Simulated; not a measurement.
# Phonon dispersion of CsH

CsH in the cubic space group Pm3̄m, a = 3.639 Å. The plot shows phonons computed with LDA from force constants that density-functional perturbation theory gave on 4 × 4 × 4 wavevectors (a plane-wave cutoff of 420 eV and 8 × 8 × 8 k-points), at the computed lattice constants.

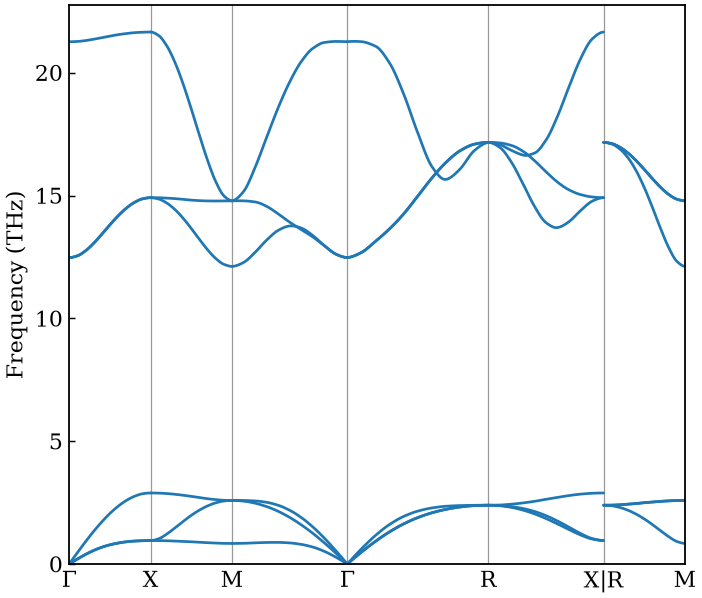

## Read from the plot

1. How many atoms does the primitive cell hold, judging by the number of branches?
2. What do the slopes of the acoustic branches at Γ tell?
3. What is the highest frequency on the path, in THz and in meV?
4. Which of the acoustic branches coincide along a line from Γ?

## Answers

1. Two: there are 6 branches, three for each atom.
2. The slopes of the acoustic branches next to Γ give speeds of sound towards X of 1.5 km/s for the two transverse waves and 3.3 km/s for the longitudinal one.
3. 21.65 THz, which is 89.6 meV.
4. Along Γ–X, for example, the two lowest branches coincide: they are the transverse acoustic pair, which reaches 0.96 THz at X.

Close to Γ the long-range electric field of the longitudinal optical vibrations matters: towards X the highest mode starts at 21.26 THz, while without that field no zone-centre mode would lie above 12.47 THz.

The structure is taken as given: this run doesn't tell whether it is the form that the compound takes at room conditions.

Measured cost: 61 s on 4 threads of Arm Neoverse V1, shared host (DFPT phonons, LDA, CsH, 2 atoms, k-mesh 8×8×8, cutoff 420 eV, q-mesh 4×4×4).
